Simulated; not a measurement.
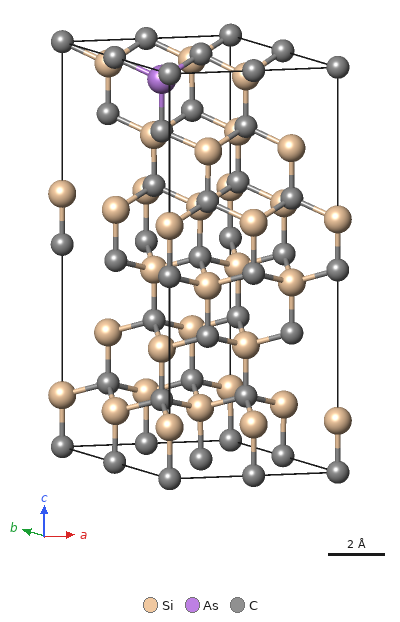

Figure 1. The structure as given in the input (ball-and-stick view of the cell of the calculation, seen at an oblique angle). An atom can appear more than once, as a periodic image.

## Field-gradient calculation, with input and output: Si$_{23}$AsC$_{24}$ (part 1 of 3)

- system: Si$_{23}$AsC$_{24}$ (defect cell, 48 atoms in the cell)
- method: DFT, PBE, plane waves, PAW, spin-polarised

**Log**
```
Engine: dft, aarch64-unknown-linux-gnu
Pseudopotentials: kind: paw
Pseudopotential: Si, paw, valence charge 4, recommended cutoff 420 eV (normal), Si.paw
Pseudopotential: As, paw, valence charge 15, recommended cutoff 420 eV (normal), As.paw
Pseudopotential: C, paw, valence charge 4, recommended cutoff 420 eV (normal), C.paw
Functional definition: PBE
  parameter kappa = 0.804
  parameter beta = 0.06672455060314922
  exchange = pbe_x(kappa = kappa, mu = beta*pi^2/3)
  correlation = pbe_c(beta = beta)
Crystal: 48 atoms, lattice volume = 503.382 Å³
Basis set: ecut = 420 eV, 9873 PW (Γ), exchange–correlation on 90×90×216 points (8 copies of the dense FFT grid, shifted against one another)
Bands: 150, of which v1, the nominal top of the filled ones, is band 102 counted from 1 (101 counted from 0)
Symmetry: 1 space group operations
k-points: 20 of 32 (time reversal used)
Non-local potential: Si, projectors of the file, l = 0: 2, l = 1: 2, l = 2: 2
Non-local potential: As, projectors of the file, l = 0: 2, l = 1: 2, l = 2: 3, l = 3: 1
Non-local potential: C, projectors of the file, l = 0: 2, l = 1: 2, l = 2: 1
PAW form: soft (Blöchl's): semilocal exchange-correlation on the pseudo side does not see the compensation charge
PAW one-centre angular grid: Si, 110 points (default); XC on 64 Gauss nodes
PAW one-centre angular grid: As, 590 points (default); XC on 64 Gauss nodes
PAW one-centre angular grid: C, 110 points (default); XC on 64 Gauss nodes
Initial density: superposition of atomic densities (chi_scale 0.1, normalization cell)
Starting moments: Σ|m| = 1 μB on 1 of 48 sites
Initial wavefunctions: pseudopotential atomic-orbital guess
Functional: x = pbe(κ = 0.804, μ = 0.2195149727645171), c = pbe(β = 0.06672455060314922)
SCF iter   1: F=—  HF=-25550.361070 eV  |F-HF|=—  |Δ(HF+E_count)|=         —  Δρ=7.63e-2 (↑7.63e-2 ↓7.59e-2)  dr2=1.39e2  dr2_m=1.24e0  M=0.173 μB ∫|m|=0.206 μB  β_m=0.50  ethr=3.10e-3  ⟨swp⟩=6.0  Hψ=26376  notcnv=0  defer=706
preconditioner: auto → Kerker (q_TF=auto, 2.345 Å⁻¹)  [metal: Δε(μ)=0.017 eV  Ē_g=12.766 eV  σ=0.010 eV  W_gap=0.39  n_scr=100 (ndim 16)  ℏωp=23.0 eV  f_vac=0.000  D(μ)=11.00/eV (n_scr^D=50)]
spin=Collinear: Kerker preconditioning applied to the charge; magnetization (m = ρ↑ − ρ↓) channel mixes plain (no charge-response kernel on spin).
SCF iter   2: F=—  HF=-25514.549129 eV  |F-HF|=—  |Δ(HF+E_count)|=    3.58e1  Δρ=3.06e-2 (↑3.06e-2 ↓3.02e-2)  dr2=2.10e1  dr2_m=3.16e-1  M=0.117 μB ∫|m|=0.143 μB  β_m=0.50  ethr=3.10e-3  ⟨swp⟩=3.0  Hψ=11334  notcnv=0  defer=1649  κ⁻¹=1.0e0(r=1)
SCF iter   3: F=—  HF=-25509.182716 eV  |F-HF|=—  |Δ(HF+E_count)|=    5.37e0  Δρ=1.26e-2 (↑1.26e-2 ↓1.23e-2)  dr2=2.58e0  dr2_m=8.07e-2  M=0.101 μB ∫|m|=0.116 μB  β_m=0.50  ethr=3.10e-3  ⟨swp⟩=2.4  Hψ=10070  notcnv=0  defer=1676  κ⁻¹=9.8e-3(r=2)
SCF iter   4: F=—  HF=-25508.967501 eV  |F-HF|=—  |Δ(HF+E_count)|=   2.15e-1  Δρ=2.89e-3 (↑2.89e-3 ↓2.78e-3)  dr2=2.90e-1  dr2_m=2.05e-2  M=0.113 μB ∫|m|=0.121 μB  β_m=0.50  ethr=1.27e-3  ⟨swp⟩=2.3  Hψ=5506  notcnv=0  defer=1676  κ⁻¹=2.2e-4(r=3)
SCF iter   5: F=—  HF=-25508.974553 eV  |F-HF|=—  |Δ(HF+E_count)|=   7.05e-3  Δρ=1.83e-3 (↑1.76e-3 ↓1.83e-3)  dr2=1.23e-1  dr2_m=5.22e-3  M=0.116 μB ∫|m|=0.125 μB  β_m=0.50  ethr=1.43e-4  ⟨swp⟩=3.4  Hψ=7457  notcnv=0  defer=1676  κ⁻¹=1.0e-4(r=4)
SCF iter   6: F=—  HF=-25508.964773 eV  |F-HF|=—  |Δ(HF+E_count)|=   9.78e-3  Δρ=1.10e-3 (↑1.10e-3 ↓1.08e-3)  dr2=3.20e-2  dr2_m=1.34e-3  M=0.123 μB ∫|m|=0.129 μB  β_m=2.00  ethr=6.07e-5  ⟨swp⟩=4.3  Hψ=8660  notcnv=0  defer=1676
Mixer restart at iter 6: flushing history
spin-set hold released at iteration 6 (site moments contracting): the magnetisation degrees of freedom join the quasi-Newton model from the next iteration; the mixer history was flushed
SCF iter   7: F=—  HF=-25508.960831 eV  |F-HF|=—  |Δ(HF+E_count)|=   3.94e-3  Δρ=7.89e-4 (↑7.84e-4 ↓7.89e-4)  dr2=2.22e-2  dr2_m=1.25e-3  M=0.129 μB ∫|m|=0.134 μB  β_m=1.45  ethr=1.58e-5  ⟨swp⟩=2.0  Hψ=6571  notcnv=0  defer=1676  κ⁻¹=1.0e0(r=1)
SCF iter   8: F=—  HF=-25508.962053 eV  |F-HF|=—  |Δ(HF+E_count)|=   1.22e-3  Δρ=4.81e-4 (↑4.80e-4 ↓4.81e-4)  dr2=1.49e-2  dr2_m=5.48e-4  M=0.151 μB ∫|m|=0.155 μB  β_m=2.00  ethr=1.09e-5  ⟨swp⟩=2.1  Hψ=8448  notcnv=0  defer=1676  κ⁻¹=2.8e-1(r=2)
SCF iter   9: F=—  HF=-25508.962666 eV  |F-HF|=—  |Δ(HF+E_count)|=   6.13e-4  Δρ=3.49e-4 (↑3.19e-4 ↓3.49e-4)  dr2=4.75e-3  dr2_m=1.08e-4  M=0.208 μB ∫|m|=0.217 μB  β_m=2.00  ethr=7.36e-6  ⟨swp⟩=3.7  Hψ=8281  notcnv=0  defer=1676  κ⁻¹=2.7e-2(r=3)
SCF iter  10: F=—  HF=-25508.960864 eV  |F-HF|=—  |Δ(HF+E_count)|=   1.80e-3  Δρ=3.36e-4 (↑3.36e-4 ↓3.06e-4)  dr2=1.75e-3  dr2_m=2.81e-4  M=0.223 μB ∫|m|=0.234 μB  β_m=2.00  ethr=2.34e-6  ⟨swp⟩=2.5  Hψ=8480  notcnv=0  defer=1676  κ⁻¹=2.7e-2(r=4)
SCF iter  11: F=—  HF=-25508.961270 eV  |F-HF|=—  |Δ(HF+E_count)|=   4.06e-4  Δρ=1.58e-4 (↑1.53e-4 ↓1.58e-4)  dr2=4.99e-4  dr2_m=5.65e-5  M=0.227 μB ∫|m|=0.237 μB  β_m=2.00  ethr=8.60e-7  ⟨swp⟩=2.3  Hψ=8411  notcnv=0  defer=1676  κ⁻¹=6.6e-3(r=5)
SCF iter  12: F=—  HF=-25508.961280 eV  |F-HF|=—  |Δ(HF+E_count)|=   9.69e-6  Δρ=1.17e-4 (↑1.17e-4 ↓1.16e-4)  dr2=1.17e-4  dr2_m=4.85e-5  M=0.211 μB ∫|m|=0.220 μB  β_m=2.00  ethr=2.46e-7  ⟨swp⟩=2.0  Hψ=8407  notcnv=0  defer=1676  κ⁻¹=6.5e-3(r=6)
SCF iter  13: F=—  HF=-25508.961323 eV  |F-HF|=—  |Δ(HF+E_count)|=   4.26e-5  Δρ=4.69e-5 (↑4.13e-5 ↓4.69e-5)  dr2=2.83e-5  dr2_m=4.02e-6  M=0.213 μB ∫|m|=0.221 μB  β_m=2.00  ethr=5.76e-8  ⟨swp⟩=2.0  Hψ=8191  notcnv=0  defer=1676  κ⁻¹=1.1e-3(r=7)
SCF iter  14: F=—  HF=-25508.961591 eV  |F-HF|=—  |Δ(HF+E_count)|=   2.68e-4  Δρ=3.26e-5 (↑3.22e-5 ↓3.26e-5)  dr2=9.26e-6  dr2_m=4.07e-6  M=0.222 μB ∫|m|=0.230 μB  β_m=2.00  ethr=1.40e-8  ⟨swp⟩=2.0  Hψ=9786  notcnv=0  defer=1676  κ⁻¹=1.1e-3(r=8)
SCF iter  15: F=—  HF=-25508.961599 eV  |F-HF|=—  |Δ(HF+E_count)|=   7.85e-6  Δρ=8.08e-6 (↑8.08e-6 ↓8.06e-6)  dr2=5.87e-6  dr2_m=1.17e-7  M=0.225 μB ∫|m|=0.234 μB  β_m=2.00  ethr=4.56e-9  ⟨swp⟩=2.0  Hψ=8050  notcnv=0  defer=1676  κ⁻¹=8.9e-5(r=9)
SCF iter  16: F=—  HF=-25508.961597 eV  |F-HF|=—  |Δ(HF+E_count)|=   1.90e-6  Δρ=6.15e-6 (↑6.02e-6 ↓6.15e-6)  dr2=3.73e-6  dr2_m=1.09e-7  M=0.224 μB ∫|m|=0.233 μB  β_m=2.00  ethr=2.89e-9  ⟨swp⟩=2.0  Hψ=6522  notcnv=0  defer=1676  κ⁻¹=3.9e-5(r=10)
SCF iter  17: F=—  HF=-25508.961596 eV  |F-HF|=—  |Δ(HF+E_count)|=   6.97e-7  Δρ=8.15e-6 (↑8.05e-6 ↓8.15e-6)  dr2=6.99e-7  dr2_m=2.63e-7  M=0.221 μB ∫|m|=0.230 μB  β_m=2.00  ethr=1.84e-9  ⟨swp⟩=2.0  Hψ=8170  notcnv=0  defer=1676  κ⁻¹=2.2e-5(r=11)
SCF iter  18: F=—  HF=-25508.961597 eV  |F-HF|=—  |Δ(HF+E_count)|=   4.30e-7  Δρ=4.05e-6 (↑3.67e-6 ↓4.05e-6)  dr2=3.55e-7  dr2_m=3.67e-8  M=0.222 μB ∫|m|=0.231 μB  β_m=2.00  ethr=3.44e-10  ⟨swp⟩=2.0  Hψ=8170  notcnv=0  defer=1676  κ⁻¹=5.4e-6(r=12)
SCF iter  19: F=—  HF=-25508.961597 eV  |F-HF|=—  |Δ(HF+E_count)|=   2.63e-7  Δρ=2.64e-6 (↑2.64e-6 ↓2.59e-6)  dr2=1.03e-7  dr2_m=2.49e-8  M=0.222 μB ∫|m|=0.231 μB  β_m=2.00  ethr=1.75e-10  ⟨swp⟩=2.0  Hψ=8192  notcnv=0  defer=1676  κ⁻¹=5.3e-6(r=13)
SCF iter  20: F=—  HF=-25508.961597 eV  |F-HF|=—  |Δ(HF+E_count)|=   5.42e-8  Δρ=1.05e-6 (↑1.05e-6 ↓9.85e-7)  dr2=1.72e-8  dr2_m=2.18e-9  M=0.222 μB ∫|m|=0.231 μB  β_m=2.00  ethr=4.93e-11  ⟨swp⟩=14.5  Hψ=35642  notcnv=0  κ⁻¹=6.1e-7(r=14)
SCF iter  21: F=—  HF=-25508.961597 eV  |F-HF|=—  |Δ(HF+E_count)|=   7.95e-9  Δρ=8.53e-7 (↑7.78e-7 ↓8.53e-7)  dr2=7.44e-9  dr2_m=2.06e-9  M=0.222 μB ∫|m|=0.232 μB  β_m=2.00  ethr=8.47e-12  ⟨swp⟩=3.0  Hψ=13700  notcnv=0  κ⁻¹=3.9e-7(r=15)
SCF iter  22: F=—  HF=-25508.961597 eV  |F-HF|=—  |Δ(HF+E_count)|=   5.68e-9  Δρ=3.59e-7 (↑3.59e-7 ↓3.48e-7)  dr2=1.11e-9  dr2_m=4.44e-10  M=0.222 μB ∫|m|=0.232 μB  β_m=2.00  ethr=3.66e-12  ⟨swp⟩=3.0  Hψ=12027  notcnv=0  κ⁻¹=8.3e-8(r=16)
SCF iter  23: F=-25508.961597 eV  HF=-25508.961597 eV  |F-HF|=1.35e-10  |Δ(HF+E_count)|=   1.32e-9  Δρ=2.20e-7 (↑2.20e-7 ↓1.99e-7)  dr2=4.48e-10  dr2_m=1.50e-10  M=0.222 μB ∫|m|=0.231 μB  ethr=1.00e-12  ⟨swp⟩=2.0  Hψ=10231  notcnv=0
SCF 1 converged in 23 iterations: F = -25508.961597 eV  dr2 = 4.48e-10
  greatest PAW one-centre occupation: 0.999 electrons in one spin orbital (limit 2), on the As atom at site 16 (counted from 0), in its partial waves of l = 2
```

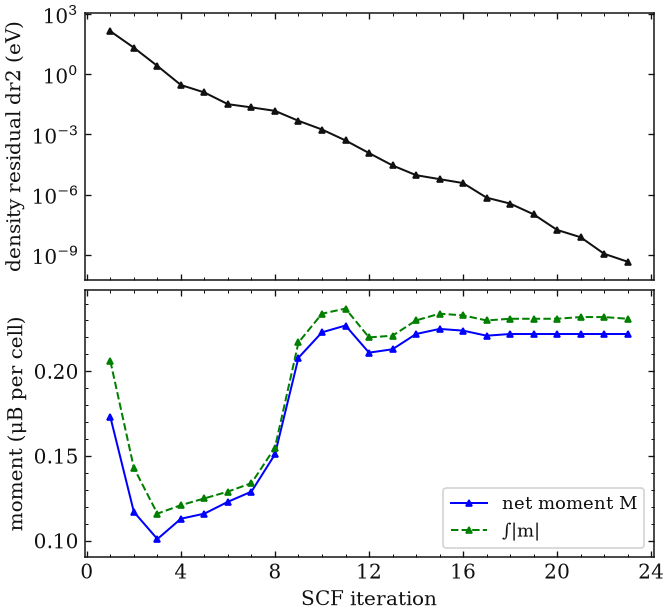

Figure 2. Convergence of the self-consistent field: density residual dr2 and magnetic moment against the SCF iteration. The residual falls at every step. The net moment starts and ends at 0.2 μB per cell.

```
this state was not tested for a lower state beside it, because the mixer in use, unlike msr1, does not test its closes by its own steps (another_mixer; see scf.mixing.algorithm and scf.lower_state_search)
SCF converged after 23 iterations
Magnetization: 0.2224 μB (101.6112 up, 101.3888 down)
Absolute magnetization: 0.2308 μB (∫|ρ↑−ρ↓|, with the PAW one-centre terms)
Spin contamination: 0.0001 ħ² per cell (⟨S²⟩ above its minimum at these occupations)
Per-site moments (μB) at R_I (Å): [(0.0008853553131415898, 0.7767764592149433), (0.0008848087574122324, 0.7768091731869747), (0.0006137993574584801, 0.7796757468448828), (0.0008848051464206918, 0.7768379525843261), (0.0005730212444147153, 0.7815199252969824), (0.000572734850084404, 0.781525992389057), (0.0008320271488372802, 0.7819010187212408), (0.0005727319714822474, 0.7815181764220003), (0.00032354766163188566, 0.7798478868588136), (0.00046129737983434263, 0.7795807843538196), (0.00045996710999719824, 0.7795317025948205), (0.0004611177548527707, 0.7795455635707411), (0.001736348522900403, 0.7752846610027126), (0.001738665490815116, 0.775330095743996), (0.0017338706583407992, 0.7752087087461493), (0.0016437475313217694, 0.7778750915786996), (0.010019785417107638, 0.799042170680791), (0.002461598630396941, 0.7756104859879834), (0.002459731634004444, 0.7758162010427525), (0.0024616324364197953, 0.7757735248385892), (0.00021276875948254283, 0.7810471501500381), (0.00021248702799155157, 0.7810511406564473), (0.00021249326918519626, 0.7810043094388371), (0.00012957168804561404, 0.7812502424280567), (0.003353222670091272, 0.7815642727842939), (0.003328195612566692, 0.7815471960170073), (0.0013387354444298423, 0.7785518658965042), (0.0033112827311942987, 0.7815656118308109), (0.00022234136814701077, 0.7810690940054364), (0.00022249236567969347, 0.7810774722170803), (-1.835501986592657e-5, 0.7810043094388371), (0.0002215075745179494, 0.7811336691048292), (0.0010692959229787568, 0.7791364846297778), (0.0002709523404312003, 0.776849010849323), (0.00027042479678904686, 0.7768091731869747), (0.00027091132415450926, 0.7767764592149433), (0.0007094627691657495, 0.7752846610027126), (0.0007103942145910482, 0.775330095743996), (0.0007061592305558677, 0.7752087087461493), (0.0001795790362314752, 0.7778750915786996), (8.459536149633947e-5, 0.7856414553915178), (8.41119258792622e-5, 0.7756104859879834), (8.025244817221435e-5, 0.7758162010427525), (8.499934778904407e-5, 0.7757735248385892), (3.569359175078911e-5, 0.7797275341636444), (3.547891992494271e-5, 0.7797256071887592), (3.5149212938876206e-5, 0.7797242982575644), (0.0001372941658360416, 0.7795317025948205)]
Free energy (F): -25508.961597 eV
Harris-Foulkes:  -25508.961597 eV  (|F-HF|=1.35e-10)
Internal energy: -25508.958168 eV  (E = F + TS)
E sigma→0 (E₀):  -25508.959882 eV
Entropy (-TS):   -0.003428 eV (-0.071 meV/atom)
Fermi energy:    11.778205 eV
--- Per-component energies (eV) ---
  E_band       = 428.914249
  E_kinetic    = 3302.562673
  E_local      = -5187.007546  (includes V_loc(G=0)·N_el)
  E_nonlocal   = 548.235612
  E_hartree    = 2202.202078
  E_xc         = -2550.373910
  E_vxc        = -2650.191519  (∫ρ·V_xc dr)
  E_paw        = -16013.518706  (= ΣΔE_a)
  E_vpaw       = 10.910748  (= ΣTr[D̂ρ^β])
  E_aug_tail   = 0.000288  (compensation charges beyond the density's cutoff)
  E_ewald      = -7811.058657
  E_smearing   = -0.003428  (= −TS)
  E_closure    = -0.000000  (closes the sum)
  Σ components = -25508.961597   (vs F -25508.961597, Δ=0.00e0)
```

The run behind this (48 atoms in its input) needed 4.5 min of wall time on 4 threads of Arm Neoverse V1, with a peak memory of 3.2 GiB. Launch command: `dft run input.yaml --threads 4 --pin off --max-ram 10240MiB --backend cpu --events-out ev --progress --plain --runs-dir out`. The host was shared with other jobs. The program was a development build.
